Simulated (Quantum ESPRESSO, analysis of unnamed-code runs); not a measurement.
# CaZnF4 (I4_1/a):H_i (0), modes by finite differences (Quantum ESPRESSO)

Aim: the highest vibrational modes at H_i in CaZnF4 (I4_1/a), charge 0, from forces under small displacements. Model: a cell of 48 host atoms with 1 H put in.

Method: Quantum ESPRESSO plane-wave DFT, PBEsol, GBRV 1.5 PBEsol potentials; relaxation and finite-displacement force constants of a defect supercell, in Quantum ESPRESSO 7.5.

## 1. Starting point

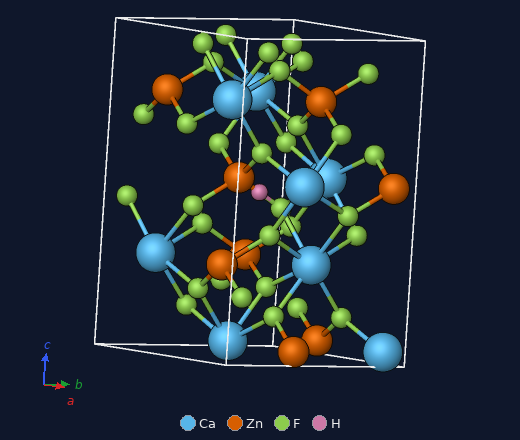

The starting structure, seen slightly off an axis (calcium blue, zinc orange, fluorine green, hydrogen pink).

The cell holds 49 atoms: 8 Ca, 8 Zn, 32 F and 1 H. Cell: a = 7.423 Å, b = 7.423 Å, c = 10.968 Å, α = 90.0°, β = 90.0°, γ = 90.0°. It derives from CaZnF4. Nearest the centre at fractional (0.520, 0.610, 0.455): H49 at 0.03 Å, Zn16 at 0.96 Å, F24 at 0.96 Å, F35 at 2.35 Å, F46 at 2.39 Å, F25 at 2.52 Å, F39 at 2.59 Å, F32 at 2.63 Å.

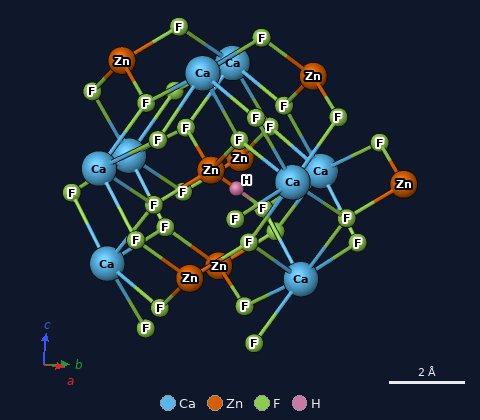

The atoms within 5 Å of the centre.

The host's cell was relaxed beforehand at this level; the supercell's shortest repeat is 7.4 Å, and it is sampled at the zone centre.

## 2. Relaxation

Harmonic modes want a structure without forces; the start is slightly displaced and has no symmetry.

The input, pw.in:

```
&CONTROL
  calculation = 'relax'
  prefix = 'pwscf'
  outdir = './tmp'
  pseudo_dir = './pseudo'
  tprnfor = .true.
  disk_io = 'low'
  nstep = 90
  forc_conv_thr = 0.00047
  etot_conv_thr = 0.0001
/
&SYSTEM
  ibrav = 0
  nat = 49
  ntyp = 4
  ecutwfc = 45
  ecutrho = 360
  nbnd = 241
  occupations = 'smearing'
  smearing = 'fd'
  degauss = 0.00073499
  nspin = 2
  starting_magnetization(1) = 0.05
  starting_magnetization(2) = 0.025
  starting_magnetization(3) = 0.0714
  starting_magnetization(4) = 0.5
  tot_magnetization = 1
  nosym = .true.
/
&ELECTRONS
  conv_thr = 5d-08
  electron_maxstep = 100
  mixing_beta = 0.3
/
&IONS
  ion_dynamics = 'bfgs'
/
ATOMIC_SPECIES
Ca    40.0780 ca_pbesol_v1.uspp.F.UPF
Zn    65.3800 zn_pbesol_v1.uspp.F.UPF
F     18.9984 f_pbesol_v1.4.uspp.F.UPF
H      1.0080 h_pbesol_v1.4.uspp.F.UPF
CELL_PARAMETERS angstrom
   5.2486905314    5.2486905314    0.0000000000
  -5.2486905314    5.2486905314    0.0000000000
   0.0000000000    0.0000000000   10.9679977532
ATOMIC_POSITIONS angstrom
Ca     0.0027387120    2.6084058354    2.7520626255
Ca    -2.6274753126    5.2661841433    8.2069224169
Ca     2.6353511720    5.2407747229    8.2521436699
Ca    -0.0203142283    7.8836370494    2.7256900279
Ca    -0.0246845343   -0.0072564644   -0.0045236058
Ca    -2.6134529734    2.6231558159    5.5062928121
Ca     2.6396894518    2.6023459628    5.4824425410
Ca     0.0058424302    5.2375346100   -0.0121642580
Zn    -0.0433392991    2.6408973897    8.2353477036
Zn    -2.6278646712    5.2504363348    2.7288472041
Zn     2.6466665485    5.2543822084    2.7143999179
Zn    -0.0109901663    7.8609987764    8.2069914081
Zn    -0.0199385762    0.0060790196    5.4849510896
Zn    -2.6374739853    2.6093357536   -0.0366374338
Zn     2.6191109494    2.6121617609    0.0268784443
Zn     0.0024843268    5.2545441393    5.4757381311
F      1.3686241223    3.5800044266    7.2474499519
F     -1.2460159728    6.2241582948    1.7950878194
F      3.9980468351    6.2035045884    1.7544294064
F      1.3413839326    8.8116635849    7.2554294043
F     -0.9672751690    1.3779320438    4.5179156962
F     -3.5411511084    3.9828018847    9.9541623760
F      1.6699145351    3.9893683267    9.9909840420
F     -0.9327531537    6.6075062720    4.4850097316
F      0.9327533622    3.9027300000    4.4935532927
F     -1.6832707385    6.5032922055    9.9593228453
F      3.5503677085    6.4991755343    9.9834766383
F      0.9192058431    9.1522833996    4.5247101525
F     -1.3872273420    1.6966075064    7.2498395378
F     -3.9819375025    4.2960263292    1.7299781683
F      1.2849379635    4.3005386167    1.7608055580
F     -1.3742078088    6.9220156168    7.2586462195
F     -1.2620314801    3.5793301821    0.9951157929
F     -3.8893507149    6.2036333109    6.4835141549
F      1.3686824205    6.1725459949    6.4410107070
F     -1.2669984057    8.8295024186    0.9469495529
F     -0.9530379219    3.9973394487    9.1975728483
F     -3.5399735362    6.5942865574    3.7068638644
F      1.6698081417    6.6532939156    3.7291810043
F     -0.9533672127    9.2518990467    9.1987929290
F      0.9557332670    1.2780756444    9.2103224551
F     -1.6737402976    3.8736320811    3.7244350998
F      3.5602882943    3.8619897453    3.7011320622
F      0.9407112476    6.5289914135    9.2064244176
F      1.2390789170    1.6812995156    0.9666743482
F     -1.3997986217    4.2985633184    6.4647667413
F      3.8802534281    4.3316438721    6.4582326634
F      1.2377379006    6.9117739756    0.9975218956
H     -0.4475738589    5.9115454024    5.0007945535
K_POINTS gamma
```

Launch:

```
$ OMP_NUM_THREADS=1 mpirun -n 4 pw.x -in pw.in > pw.out
```

What it wrote:

```text
[shortened: banners, details of potentials and solvers, and blank lines are left out]
     gamma-point specific algorithms are used
     one sub-group per band group will be used
     scalapack distributed-memory algorithm (size of sub-group:  2*  2 procs)
     bravais-lattice index     =            0
     lattice parameter (alat)  =      14.0270  a.u.
     unit-cell volume          =    4078.0813 (a.u.)^3
     number of atoms/cell      =           49
     number of atomic types    =            4
     number of electrons       =       465.00 (up: 233.00, down: 232.00)
     number of Kohn-Sham states=          241
     kinetic-energy cutoff     =      45.0000  Ry
     charge density cutoff     =     360.0000  Ry
     scf convergence threshold =      5.0E-08
     mixing beta               =       0.3000
     number of iterations used =            8  plain     mixing
     energy convergence thresh.=      1.0E-04
     force convergence thresh. =      4.7E-04
     Exchange-correlation= SLA  PW   PSX  PSC
                           (   1   4  10   8   0   0   0)
     nstep                     =           90
     crystal axes: (cart. coord. in units of alat)
               a(1) = (   0.707107   0.707107   0.000000 )
               a(2) = (  -0.707107   0.707107   0.000000 )
               a(3) = (   0.000000   0.000000   1.477615 )
     PseudoPot. # 1 for Ca read from file:
     ca_pbesol_v1.uspp.F.UPF
     Pseudo is Ultrasoft + core correction, Zval = 10.0
[...]
PseudoPot. # 2 for Zn read from file:
     zn_pbesol_v1.uspp.F.UPF
     Pseudo is Ultrasoft, Zval = 20.0
[...]
PseudoPot. # 3 for F  read from file:
     f_pbesol_v1.4.uspp.F.UPF
     Pseudo is Ultrasoft, Zval =  7.0
     PseudoPot. # 4 for H  read from file:
     h_pbesol_v1.4.uspp.F.UPF
     Pseudo is Ultrasoft, Zval =  1.0
     atomic species   valence    mass     pseudopotential
     Ca               10.00    40.07800     Ca( 1.00)
     Zn               20.00    65.38000     Zn( 1.00)
     F                 7.00    18.99840     F ( 1.00)
     H                 1.00     1.00800     H ( 1.00)
     Starting magnetic structure
     atomic species   magnetization
     Ca              0.050
     Zn              0.025
     F               0.071
     H               0.500
     No symmetry found
     site n.     atom                  positions (alat units)
         1        Ca     tau(   1) = (   0.0003690   0.3514060   0.3707596  )
         2        Ca     tau(   2) = (  -0.3539751   0.7094635   1.1056416  )
         3        Ca     tau(   3) = (   0.3550361   0.7060404   1.1117338  )
         4        Ca     tau(   4) = (  -0.0027367   1.0620884   0.3672066  )
[...]
number of k points=     1  Fermi-Dirac smearing, width (Ry)=  0.0007
                       cart. coord. in units 2pi/alat
        k(    1) = (   0.0000000   0.0000000   0.0000000), wk =   1.0000000
     Dense  grid:   235245 G-vectors     FFT dimensions: (  90,  90, 125)
     Smooth grid:    83125 G-vectors     FFT dimensions: (  60,  60,  90)
     Generating pointlists ...
     new r_m :   0.1258 (alat units)  1.7642 (a.u.) for type    1
     new r_m :   0.0515 (alat units)  0.7228 (a.u.) for type    2
     new r_m :   0.0552 (alat units)  0.7740 (a.u.) for type    3
     new r_m :   0.0515 (alat units)  0.7228 (a.u.) for type    4
     starting charge     464.9575, renormalised to     465.0000
     Self-consistent Calculation
     iteration #  1     ecut=    45.00 Ry     beta= 0.30
     total energy              =   -5846.44638977 Ry
     estimated scf accuracy    <       5.82936672 Ry
     total magnetization       =     1.00 Bohr mag/cell
     absolute magnetization    =     2.75 Bohr mag/cell
     iteration #  2     ecut=    45.00 Ry     beta= 0.30
     total energy              =   -5847.18449647 Ry
     estimated scf accuracy    <       0.65588302 Ry
     total magnetization       =     1.00 Bohr mag/cell
[...]
c_bands:  1 eigenvalues not converged
     c_bands:  1 eigenvalues not converged
[...]
[... 380 further cycles ...]
[...]
iteration #  6     ecut=    45.00 Ry     beta= 0.30
     total energy              =   -5847.98852477 Ry
     estimated scf accuracy    <          5.0E-10 Ry
     total magnetization       =     1.00 Bohr mag/cell
     absolute magnetization    =     1.05 Bohr mag/cell
     iteration #  7     ecut=    45.00 Ry     beta= 0.30
     Magnetic moment per site  (integrated on atomic sphere of radius R)
     atom   1 (R=0.120)  charge=  7.2442  magn=  0.0004
     atom   2 (R=0.120)  charge=  7.2470  magn=  0.0003
     atom   3 (R=0.120)  charge=  7.2509  magn=  0.0007
     atom   4 (R=0.120)  charge=  7.2495  magn=  0.0010
[...]
End of self-consistent calculation
 ------ SPIN UP ------------
          k = 0.0000 0.0000 0.0000 ( 10375 PWs)   bands (ev):
  -117.6665-117.5372-117.4678-117.3857-117.3804-117.3591-117.3203-117.3084
   -72.0963 -71.9984 -71.9718 -71.9353 -71.9084 -71.8822 -71.8646 -71.8299
   -71.8231 -71.7821 -71.7800 -71.7507 -71.7490 -71.7408 -71.7389 -71.7346
   -71.7244 -71.7240 -71.7170 -71.7077 -71.6780 -71.6711 -71.6673 -71.6623
[...]
-71.8231 -71.7821 -71.7800 -71.7504 -71.7489 -71.7407 -71.7388 -71.7345
   -71.7244 -71.7238 -71.7167 -71.7076 -71.6780 -71.6710 -71.6673 -71.6622
   -32.2342 -32.1693 -32.1573 -32.1438 -32.1356 -32.1289 -32.1136 -32.0523
[...]
12.4488
     the spin up/dw Fermi energies are     8.4764    4.4041 ev
!    total energy              =   -5847.98852477 Ry
     estimated scf accuracy    <          3.3E-11 Ry
     smearing contrib. (-TS)   =       0.00000000 Ry
     internal energy E=F+TS    =   -5847.98852477 Ry
     The total energy is F=E-TS. E is the sum of the following terms:
     one-electron contribution =   -4511.54566522 Ry
     hartree contribution      =    2465.19859421 Ry
     xc contribution           =    -726.08495639 Ry
     ewald contribution        =   -3075.55649737 Ry
     total magnetization       =     1.00 Bohr mag/cell
     absolute magnetization    =     1.05 Bohr mag/cell
     convergence has been achieved in   7 iterations
     Forces acting on atoms (cartesian axes, Ry/au):
     atom    1 type  1   force =     0.00014794    0.00010859    0.00015223
     atom    2 type  1   force =     0.00014671   -0.00023206   -0.00001486
     atom    3 type  1   force =    -0.00017718   -0.00015495    0.00013538
     atom    4 type  1   force =    -0.00041191   -0.00003131    0.00024184
[...]
Total force =     0.002255     Total SCF correction =     0.000032
     Energy error            =      1.0E-05 Ry
     Gradient error          =      5.4E-04 Ry/Bohr
     number of scf cycles    =  53
     number of bfgs steps    =  52
     energy             old  =   -5847.9885145711 Ry
     energy             new  =   -5847.9885247724 Ry
     CASE: energy            _new < energy            _old
     new trust radius        =       0.0042876428 bohr
     new conv_thr            =       0.0000000005 Ry
ATOMIC_POSITIONS (angstrom)
Ca              -0.0323815920        2.6416918022        2.7506962740
Ca              -2.6435583341        5.2255694773        8.2377822037
Ca               2.7013817817        5.2156646320        8.2784013699
Ca               0.0142000677        8.0169545938        2.6540653291
[...]
Generating pointlists ...
     Self-consistent Calculation
     iteration #  1     ecut=    45.00 Ry     beta= 0.30
     total energy              =   -5847.98853383 Ry
     estimated scf accuracy    <       0.00000595 Ry
     total magnetization       =     1.00 Bohr mag/cell
     absolute magnetization    =     1.05 Bohr mag/cell
     iteration #  2     ecut=    45.00 Ry     beta= 0.30
     total energy              =   -5847.98853320 Ry
     estimated scf accuracy    <       0.00000210 Ry
     total magnetization       =     1.00 Bohr mag/cell
[...]
iteration #  5     ecut=    45.00 Ry     beta= 0.30
     total energy              =   -5847.98853341 Ry
     estimated scf accuracy    <          2.1E-09 Ry
     total magnetization       =     1.00 Bohr mag/cell
     absolute magnetization    =     1.05 Bohr mag/cell
     iteration #  6     ecut=    45.00 Ry     beta= 0.30
     Magnetic moment per site  (integrated on atomic sphere of radius R)
     atom   1 (R=0.120)  charge=  7.2441  magn=  0.0004
     atom   2 (R=0.120)  charge=  7.2470  magn=  0.0003
     atom   3 (R=0.120)  charge=  7.2509  magn=  0.0007
     atom   4 (R=0.120)  charge=  7.2496  magn=  0.0010
[...]
End of self-consistent calculation
 ------ SPIN UP ------------
          k = 0.0000 0.0000 0.0000 ( 10375 PWs)   bands (ev):
  -117.6655-117.5346-117.4681-117.3868-117.3796-117.3602-117.3193-117.3092
   -72.0955 -71.9975 -71.9708 -71.9327 -71.9058 -71.8796 -71.8650 -71.8302
   -71.8234 -71.7832 -71.7791 -71.7518 -71.7502 -71.7400 -71.7400 -71.7338
   -71.7250 -71.7234 -71.7180 -71.7084 -71.6771 -71.6701 -71.6682 -71.6631
   -32.2392 -32.1690 -32.1578 -32.1439 -32.1359 -32.1301 -32.1132 -32.0547
[...]
12.4367
 ------ SPIN DOWN ----------
          k = 0.0000 0.0000 0.0000 ( 10375 PWs)   bands (ev):
  -117.6132-117.5346-117.4682-117.3869-117.3796-117.3601-117.3194-117.3092
   -71.9993 -71.9646 -71.9326 -71.9313 -71.9056 -71.8795 -71.8649 -71.8302
   -71.8234 -71.7832 -71.7791 -71.7515 -71.7501 -71.7400 -71.7399 -71.7337
   -71.7249 -71.7233 -71.7177 -71.7083 -71.6771 -71.6700 -71.6682 -71.6630
   -32.2377 -32.1685 -32.1569 -32.1428 -32.1345 -32.1294 -32.1129 -32.0540
[...]
12.4482
     the spin up/dw Fermi energies are     8.4759    4.4036 ev
!    total energy              =   -5847.98853341 Ry
     estimated scf accuracy    <          4.6E-10 Ry
     smearing contrib. (-TS)   =       0.00000000 Ry
     internal energy E=F+TS    =   -5847.98853341 Ry
     The total energy is F=E-TS. E is the sum of the following terms:
     one-electron contribution =   -4511.51608873 Ry
     hartree contribution      =    2465.18474269 Ry
     xc contribution           =    -726.08453026 Ry
     ewald contribution        =   -3075.57265712 Ry
     total magnetization       =     1.00 Bohr mag/cell
     absolute magnetization    =     1.05 Bohr mag/cell
     convergence has been achieved in   6 iterations
     Forces acting on atoms (cartesian axes, Ry/au):
     atom    1 type  1   force =     0.00012224    0.00014290    0.00004702
     atom    2 type  1   force =     0.00010194   -0.00024104    0.00016797
     atom    3 type  1   force =    -0.00018823   -0.00001002    0.00020950
     atom    4 type  1   force =    -0.00028949   -0.00002548    0.00014735
[...]
Total force =     0.001953     Total SCF correction =     0.000113
     Energy error            =      8.6E-06 Ry
     Gradient error          =      4.3E-04 Ry/Bohr
     bfgs converged in  54 scf cycles and  53 bfgs steps
     (criteria: energy <  1.0E-04 Ry, force <  4.7E-04 Ry/Bohr)
     End of BFGS Geometry Optimization
     Final energy             =   -5847.9885334067 Ry
Begin final coordinates
ATOMIC_POSITIONS (angstrom)
Ca              -0.0323815920        2.6416918022        2.7506962740
Ca              -2.6435583341        5.2255694773        8.2377822037
Ca               2.7013817817        5.2156646320        8.2784013699
Ca               0.0142000677        8.0169545938        2.6540653291
[...]
End final coordinates
   JOB DONE.
```

The job ended after 36 min (4 MPI ranks of Arm Neoverse V2, shared host; peak memory 1.5 GiB).

(Continued in part 2 of 2.)

[Logs are printed without paths, hosts, clocks, repeated set-up lines and the standing remarks that a program may print on its own settings, such as how far it seeks lower states.]

[Hosts, paths, dates, database ids (printed as entryN), source tags and the programs' standing remarks are cut or masked in the printed files.]
